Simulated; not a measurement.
CH$_{4}$GaN: molecular dynamics (part 1 of 3)

CH$_{4}$GaN, computed with RKS r2SCAN-d3bj/6-31G*.

The geometry comes from this level: PBE0-D4/def2-TZVP. Figures and captions count atoms from 1; the log counts them from 0 in places.

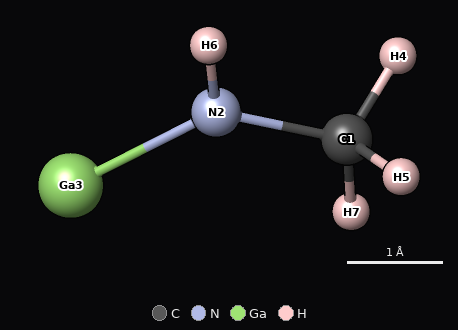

Fig. 1: The starting structure (ball-and-stick view, seen at a tilt; atoms are numbered from 1 in the order of the input). Sticks mark near contacts. Bond lengths as drawn: C–H 1.10 Å, C–N 1.45 Å, Ga–N 1.87 Å and H–N 1.01 Å.

### Input file
```yaml
crystal:
  periodic: [false, false, false]
  atoms:
    - {symbol: C, position_ang: [-0.145759, 0.098597, -0.645475]}
    - {symbol: N, position_ang: [0.068204, 0.002169, 0.781721]}
    - {symbol: Ga, position_ang: [1.213727, -1.180542, 1.674905]}
    - {symbol: H, position_ang: [-1.185434, -0.101844, -0.934408]}
    - {symbol: H, position_ang: [0.126902, 1.081252, -1.051216]}
    - {symbol: H, position_ang: [-0.489516, 0.671726, 1.296066]}
    - {symbol: H, position_ang: [0.473075, -0.639358, -1.167293]}
basis:
  gaussian: {orbitals: "6-31G*"}
hamiltonian: {xc: {name: r2SCAN}, dispersion: d3bj}
md: {timestep: 1 fs, n_steps: 50, ensemble: nve, temperature: 500, initial_velocities: maxwell_boltzmann, seed: 178}
```

Machine: 2 threads of AMD EPYC, 23 GiB of memory available, shared host.

Launch command:
```bash
dft run in.yaml --threads 2 --pin off --events-out ev --progress --plain --max-ram 4352MiB
```

### What the program printed
```
Warning: the engine holds no damping parameters fitted to this dispersion correction and functional, so the run takes those fitted to r2scan beside the three-body term, which d3bj leaves out (hamiltonian.dispersion, under Limitations)
Functional definition: r2SCAN
  name "r2SCAN"
  cite "Furness, Kaplan, Ning, Perdew & Sun, J. Phys. Chem. Lett. 11, 8208 (2020) doi:10.1021/acs.jpclett.0c02405"
  cite "Furness, Kaplan, Ning, Perdew & Sun, J. Phys. Chem. Lett. 11, 9248 (2020) doi:10.1021/acs.jpclett.0c03077"
  parent r2scan
  parameter k0 = 0.174
  parameter k1 = 0.065
  parameter a1 = 4.9479
  exchange = r2scan_x(k0 = k0, k1 = k1, a1 = a1)
  correlation = r2scan_c
915 factors; their error is unknown
mean field evaluation 1: about -54951.9547 eV, gradient 6.3e1 eV
mean field evaluation 2: about -54888.8938 eV, gradient 1.5e2 eV
mean field evaluation 4: about -54960.2582 eV, gradient 1.3e1 eV
mean field evaluation 8: about -54960.6790 eV, gradient 2.3e-1 eV
mean field evaluation 16: about -54960.6418 eV, gradient 2.0e-4 eV
mean field -54960.64184677 eV, -2019.7663342076 hartree, gradient 2.0e-5 eV, S^2 0.000000; 0 other end points of the search recorded, 0 dependent functions left out
the calculation of the forces begins
reference -54960.64185738 eV, -2019.7663345977 hartree; 24, 24 occupied and 49, 49 virtual orbitals, 915 factors
md step     0: t =     0.00 fs  T =   500.0 K  F+E_penalty+E_count = -54960.67432282 eV  E_kin = 0.323150 eV  conserved = -54960.35117282 eV  (28 SCF iters)
these checks for a lower state are left out or cut short: starts, cluster_reference, orbital_swaps, neighbouring_geometries, increment
915 factors; their error is unknown
mean field -54960.60924916 eV, -2019.7651362676 hartree, gradient 1.8e-5 eV, S^2 0.000000; 0 other end points of the search recorded, 0 dependent functions left out
the calculation of the forces begins
reference -54960.60925977 eV, -2019.7651366578 hartree; 24, 24 occupied and 49, 49 virtual orbitals, 915 factors
md step     1: t =     1.00 fs  T =   453.9 K  F+E_penalty+E_count = -54960.64172129 eV  E_kin = 0.293373 eV  conserved = -54960.34834825 eV  (31 SCF iters)
[... from here on the SCF iterations and repeated set-up lines of each step are left out, up to the last step ...]
md step     2: t =     2.00 fs  T =   392.1 K  F+E_penalty+E_count = -54960.59915607 eV  E_kin = 0.253386 eV  conserved = -54960.34577016 eV  (31 SCF iters)
md step     3: t =     3.00 fs  T =   361.3 K  F+E_penalty+E_count = -54960.58168078 eV  E_kin = 0.233526 eV  conserved = -54960.34815482 eV  (31 SCF iters)
md step     4: t =     4.00 fs  T =   325.1 K  F+E_penalty+E_count = -54960.55962914 eV  E_kin = 0.210124 eV  conserved = -54960.34950511 eV  (31 SCF iters)
md step     5: t =     5.00 fs  T =   256.1 K  F+E_penalty+E_count = -54960.51291446 eV  E_kin = 0.165504 eV  conserved = -54960.34741090 eV  (31 SCF iters)
md step     6: t =     6.00 fs  T =   192.8 K  F+E_penalty+E_count = -54960.46983923 eV  E_kin = 0.124593 eV  conserved = -54960.34524652 eV  (31 SCF iters)
md step     7: t =     7.00 fs  T =   181.9 K  F+E_penalty+E_count = -54960.46275256 eV  E_kin = 0.117562 eV  conserved = -54960.34519044 eV  (31 SCF iters)
md step     8: t =     8.00 fs  T =   224.8 K  F+E_penalty+E_count = -54960.49252828 eV  E_kin = 0.145274 eV  conserved = -54960.34725403 eV  (31 SCF iters)
md step     9: t =     9.00 fs  T =   276.0 K  F+E_penalty+E_count = -54960.52793470 eV  E_kin = 0.178409 eV  conserved = -54960.34952520 eV  (31 SCF iters)
md step    10: t =    10.00 fs  T =   292.4 K  F+E_penalty+E_count = -54960.53760148 eV  E_kin = 0.188972 eV  conserved = -54960.34862983 eV  (31 SCF iters)
md step    11: t =    11.00 fs  T =   295.5 K  F+E_penalty+E_count = -54960.53665102 eV  E_kin = 0.190952 eV  conserved = -54960.34569942 eV  (31 SCF iters)
md step    12: t =    12.00 fs  T =   334.9 K  F+E_penalty+E_count = -54960.56371922 eV  E_kin = 0.216456 eV  conserved = -54960.34726362 eV  (31 SCF iters)
md step    13: t =    13.00 fs  T =   382.5 K  F+E_penalty+E_count = -54960.59759342 eV  E_kin = 0.247179 eV  conserved = -54960.35041487 eV  (31 SCF iters)
md step    14: t =    14.00 fs  T =   377.1 K  F+E_penalty+E_count = -54960.59337361 eV  E_kin = 0.243712 eV  conserved = -54960.34966118 eV  (31 SCF iters)
md step    15: t =    15.00 fs  T =   327.0 K  F+E_penalty+E_count = -54960.55843723 eV  E_kin = 0.211317 eV  conserved = -54960.34711984 eV  (31 SCF iters)
md step    16: t =    16.00 fs  T =   284.3 K  F+E_penalty+E_count = -54960.52968034 eV  E_kin = 0.183764 eV  conserved = -54960.34591643 eV  (31 SCF iters)
md step    17: t =    17.00 fs  T =   276.4 K  F+E_penalty+E_count = -54960.52566402 eV  E_kin = 0.178656 eV  conserved = -54960.34700776 eV  (31 SCF iters)
md step    18: t =    18.00 fs  T =   279.3 K  F+E_penalty+E_count = -54960.52987123 eV  E_kin = 0.180495 eV  conserved = -54960.34937611 eV  (49 SCF iters)
md step    19: t =    19.00 fs  T =   246.1 K  F+E_penalty+E_count = -54960.50879517 eV  E_kin = 0.159084 eV  conserved = -54960.34971076 eV  (30 SCF iters)
md step    20: t =    20.00 fs  T =   179.2 K  F+E_penalty+E_count = -54960.46197301 eV  E_kin = 0.115843 eV  conserved = -54960.34612990 eV  (31 SCF iters)
md step    21: t =    21.00 fs  T =   147.9 K  F+E_penalty+E_count = -54960.44042777 eV  E_kin = 0.095616 eV  conserved = -54960.34481221 eV  (32 SCF iters)
md step    22: t =    22.00 fs  T =   175.5 K  F+E_penalty+E_count = -54960.46171373 eV  E_kin = 0.113402 eV  conserved = -54960.34831222 eV  (32 SCF iters)
md step    23: t =    23.00 fs  T =   199.1 K  F+E_penalty+E_count = -54960.47822087 eV  E_kin = 0.128695 eV  conserved = -54960.34952628 eV  (31 SCF iters)
md step    24: t =    24.00 fs  T =   188.0 K  F+E_penalty+E_count = -54960.46893966 eV  E_kin = 0.121473 eV  conserved = -54960.34746705 eV  (31 SCF iters)
md step    25: t =    25.00 fs  T =   179.1 K  F+E_penalty+E_count = -54960.46143228 eV  E_kin = 0.115756 eV  conserved = -54960.34567628 eV  (31 SCF iters)
md step    26: t =    26.00 fs  T =   211.6 K  F+E_penalty+E_count = -54960.48272248 eV  E_kin = 0.136731 eV  conserved = -54960.34599115 eV  (32 SCF iters)
md step    27: t =    27.00 fs  T =   278.3 K  F+E_penalty+E_count = -54960.52812371 eV  E_kin = 0.179874 eV  conserved = -54960.34824984 eV  (31 SCF iters)
md step    28: t =    28.00 fs  T =   330.6 K  F+E_penalty+E_count = -54960.56394682 eV  E_kin = 0.213693 eV  conserved = -54960.35025369 eV  (31 SCF iters)
md step    29: t =    29.00 fs  T =   332.4 K  F+E_penalty+E_count = -54960.56352707 eV  E_kin = 0.214853 eV  conserved = -54960.34867446 eV  (31 SCF iters)
md step    30: t =    30.00 fs  T =   317.7 K  F+E_penalty+E_count = -54960.55117221 eV  E_kin = 0.205312 eV  conserved = -54960.34585983 eV  (31 SCF iters)
md step    31: t =    31.00 fs  T =   334.1 K  F+E_penalty+E_count = -54960.56378999 eV  E_kin = 0.215909 eV  conserved = -54960.34788079 eV  (31 SCF iters)
md step    32: t =    32.00 fs  T =   346.8 K  F+E_penalty+E_count = -54960.57454196 eV  E_kin = 0.224117 eV  conserved = -54960.35042449 eV  (31 SCF iters)
md step    33: t =    33.00 fs  T =   305.2 K  F+E_penalty+E_count = -54960.54637598 eV  E_kin = 0.197270 eV  conserved = -54960.34910622 eV  (31 SCF iters)
md step    34: t =    34.00 fs  T =   230.1 K  F+E_penalty+E_count = -54960.49525387 eV  E_kin = 0.148695 eV  conserved = -54960.34655843 eV  (31 SCF iters)
md step    35: t =    35.00 fs  T =   175.2 K  F+E_penalty+E_count = -54960.45875386 eV  E_kin = 0.113245 eV  conserved = -54960.34550888 eV  (31 SCF iters)
md step    36: t =    36.00 fs  T =   165.0 K  F+E_penalty+E_count = -54960.45322152 eV  E_kin = 0.106636 eV  conserved = -54960.34658502 eV  (32 SCF iters)
md step    37: t =    37.00 fs  T =   176.1 K  F+E_penalty+E_count = -54960.46243627 eV  E_kin = 0.113822 eV  conserved = -54960.34861400 eV  (32 SCF iters)
md step    38: t =    38.00 fs  T =   168.9 K  F+E_penalty+E_count = -54960.45773446 eV  E_kin = 0.109144 eV  conserved = -54960.34859020 eV  (32 SCF iters)
md step    39: t =    39.00 fs  T =   150.1 K  F+E_penalty+E_count = -54960.44252656 eV  E_kin = 0.097023 eV  conserved = -54960.34550361 eV  (32 SCF iters)
md step    40: t =    40.00 fs  T =   176.7 K  F+E_penalty+E_count = -54960.45939454 eV  E_kin = 0.114184 eV  conserved = -54960.34521073 eV  (30 SCF iters)
md step    41: t =    41.00 fs  T =   251.5 K  F+E_penalty+E_count = -54960.51140072 eV  E_kin = 0.162513 eV  conserved = -54960.34888740 eV  (32 SCF iters)
md step    42: t =    42.00 fs  T =   306.1 K  F+E_penalty+E_count = -54960.54784254 eV  E_kin = 0.197810 eV  conserved = -54960.35003278 eV  (31 SCF iters)
md step    43: t =    43.00 fs  T =   310.4 K  F+E_penalty+E_count = -54960.54886730 eV  E_kin = 0.200624 eV  conserved = -54960.34824328 eV  (31 SCF iters)
md step    44: t =    44.00 fs  T =   296.5 K  F+E_penalty+E_count = -54960.53838468 eV  E_kin = 0.191627 eV  conserved = -54960.34675746 eV  (31 SCF iters)
md step    45: t =    45.00 fs  T =   296.6 K  F+E_penalty+E_count = -54960.53873780 eV  E_kin = 0.191665 eV  conserved = -54960.34707247 eV  (31 SCF iters)
md step    46: t =    46.00 fs  T =   303.8 K  F+E_penalty+E_count = -54960.54522739 eV  E_kin = 0.196363 eV  conserved = -54960.34886408 eV  (31 SCF iters)
md step    47: t =    47.00 fs  T =   279.9 K  F+E_penalty+E_count = -54960.53115136 eV  E_kin = 0.180915 eV  conserved = -54960.35023637 eV  (31 SCF iters)
md step    48: t =    48.00 fs  T =   202.3 K  F+E_penalty+E_count = -54960.47907884 eV  E_kin = 0.130719 eV  conserved = -54960.34835946 eV  (31 SCF iters)
md step    49: t =    49.00 fs  T =   115.3 K  F+E_penalty+E_count = -54960.41929172 eV  E_kin = 0.074504 eV  conserved = -54960.34478800 eV  (32 SCF iters)
these checks for a lower state are left out or cut short: starts, cluster_reference, orbital_swaps, neighbouring_geometries, increment
915 factors; their error is unknown
mean field -54960.36925733 eV, -2019.7563167305 hartree, gradient 1.7e-5 eV, S^2 0.000000; 0 other end points of the search recorded, 0 dependent functions left out
the calculation of the forces begins
reference -54960.36926810 eV, -2019.7563171263 hartree; 24, 24 occupied and 49, 49 virtual orbitals, 915 factors
915 factors; their error is unknown
mean field evaluation 416: about -54960.3693 eV, gradient 2.1e-4 eV
mean field -54960.36925733 eV, -2019.7563167305 hartree, gradient 1.8e-5 eV, S^2 0.000000; 1 other end points of the search recorded, 0 dependent functions left out
the calculation of the forces begins
reference -54960.36926810 eV, -2019.7563171263 hartree; 24, 24 occupied and 49, 49 virtual orbitals, 915 factors
md step    50: t =    50.00 fs  T =    86.1 K  F+E_penalty+E_count = -54960.40136788 eV  E_kin = 0.055668 eV  conserved = -54960.34569976 eV  (47 SCF iters)
```

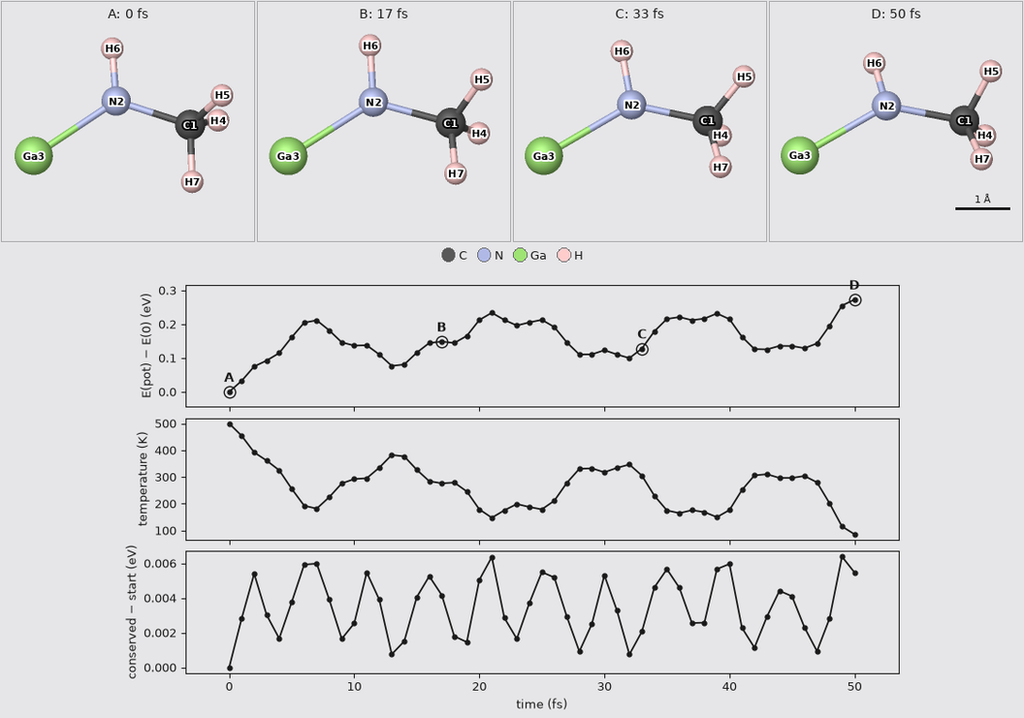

Fig. 2: Frames of the molecular dynamics (ball-and-stick, seen at a tilt) above the curves, on which the letters mark them. The trajectory kept here has 51 frames over 50 fs. The temperature starts at 500 K, ranges from 86 to 500 K and averages 243 K over the second half. The potential energy ends 0.273 eV above its first value. The conserved quantity stays within 0.0064 eV. After an unweighted best fit of the last frame on the first, the root-mean-square displacement is 0.25 Å.

```
Total energy: -54960.40137866 eV, -2019.7574971675 hartree
Atom 0 at    -0.282175     0.141614    -0.710750 Å, force     1.200721     1.295159     0.091382 eV/Å
Atom 1 at     0.245658     0.016523     0.668773 Å, force     0.018732    -1.160669    -1.474074 eV/Å
Atom 2 at     1.207959    -1.193275     1.710549 Å, force     0.399995    -0.294823     0.054658 eV/Å
Atom 3 at    -1.214869    -0.398966    -0.989706 Å, force     0.514629     0.033182     0.350269 eV/Å
Atom 4 at    -0.419795     1.229417    -0.847767 Å, force    -0.585805    -0.183996    -0.264969 eV/Å
Atom 5 at    -0.425425     0.396970     1.288067 Å, force    -1.099779     0.874348     1.017509 eV/Å
Atom 6 at     0.543710    -0.046978    -1.425605 Å, force    -0.448493    -0.563201     0.225225 eV/Å
Dipole moment:    -0.270859     0.093889    -0.153881 e Å
```

### Trajectory as extended XYZ (Å, eV, eV/Å), 51 frames, from step=0 to step=50
```
7
Properties=species:S:1:pos:R:3:forces:R:3 step=0 time_fs=0.0 energy=-54960.67432 temperature=500.0
C    -0.1458    0.0986   -0.6455   -0.0239   0.0095  -0.1725
N     0.0682    0.0022    0.7817    0.1376  -0.1495   0.0319
Ga    1.2137   -1.1805    1.6749    0.0839  -0.0862   0.0698
H    -1.1854   -0.1018   -0.9344   -0.1532  -0.0221  -0.0223
H     0.1269    1.0813   -1.0512    0.0348   0.1474  -0.0390
H    -0.4895    0.6717    1.2961   -0.1675   0.2008   0.1517
H     0.4731   -0.6394   -1.1673    0.0883  -0.0999  -0.0196
7
Properties=species:S:1:pos:R:3:forces:R:3 step=1 time_fs=1.0 energy=-54960.64172 temperature=453.9
C    -0.1449    0.1044   -0.6477   -0.4723  -0.1086  -0.1460
N     0.0640    0.0028    0.7768    1.1032  -0.9539  -0.4136
Ga    1.2142   -1.1815    1.6763    0.0263  -0.0271   0.0023
H    -1.1922   -0.1305   -0.9031    0.0477   0.0993  -0.1879
H     0.1054    1.0830   -1.0778   -0.0115   0.1955   0.0964
H    -0.4524    0.6656    1.2941   -0.8543   1.0409   0.7091
H     0.4778   -0.6210   -1.1731    0.1609  -0.2461  -0.0602
7
Properties=species:S:1:pos:R:3:forces:R:3 step=2 time_fs=2.0 energy=-54960.59916 temperature=392.1
C    -0.1443    0.1101   -0.6501   -0.8693  -0.2296  -0.1903
N     0.0605    0.0027    0.7716    1.6089  -1.2676  -0.4897
Ga    1.2147   -1.1824    1.6777   -0.0246   0.0239  -0.0534
H    -1.1986   -0.1582   -0.8736    0.2669   0.2293  -0.3552
H     0.0838    1.0867   -1.1035   -0.0659   0.1711   0.2480
H    -0.4235    0.6693    1.2988   -1.0967   1.3927   0.9025
H     0.4840   -0.6049   -1.1794    0.1807  -0.3197  -0.0619
```

Cost: the run behind this (7 atoms in its input) took 71 s on 2 threads of AMD EPYC 7B13. The machine was shared, and the program was a development build.
